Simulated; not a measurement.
# LiCrP₂O₇: contact shifts fall as the crystal warms

LiCrP₂O₇, triclinic, space group P1̄ (No. 2). Each Cr ion has spin 3/2; the little of its spin density that sits at the other nuclei shifts their NMR lines. That density was computed with PBEsol (U = 3.7 eV on Cr), relaxed atoms and all moments parallel, and scaled down to the polarisation that a field gives above the ordering temperature, as S(S + 1)/(T − θ), with θ set to zero, which leaves the size of the shifts rough.

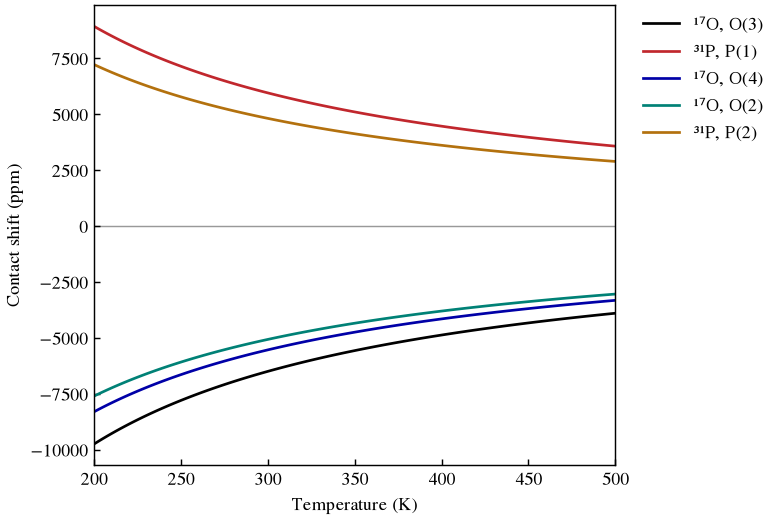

Of the nuclei drawn, O(3) shifts most, from −8860 ppm at 220 K to −4060 ppm at 480 K. Nearest Cr atoms: two at 2.04 Å from O(3); one at 1.96 Å from O(4); one at 1.99 Å from O(2). That doubling the temperature halves each shift follows from θ = 0 (Curie's law). Li is not drawn. Where the shift is negative, as on O(3), O(4) and O(2), the spin density at the nucleus points against the moments. A line that moves so with temperature is how one tells a paramagnetic shift from an ordinary chemical shift, which hardly moves. Orbital shifts and those from an anisotropic g aren't included. The structure is taken as given: this run doesn't tell whether it is the form that the compound takes at room conditions.

Cost of the run (SCF and fields at the nuclei, PBEsol+U, spin-polarised, LiCrP2O7, 22 atoms, k-mesh 4×4×4, cutoff 420 eV): 29 s of wall time on 8 threads of Arm Neoverse V2, shared host.
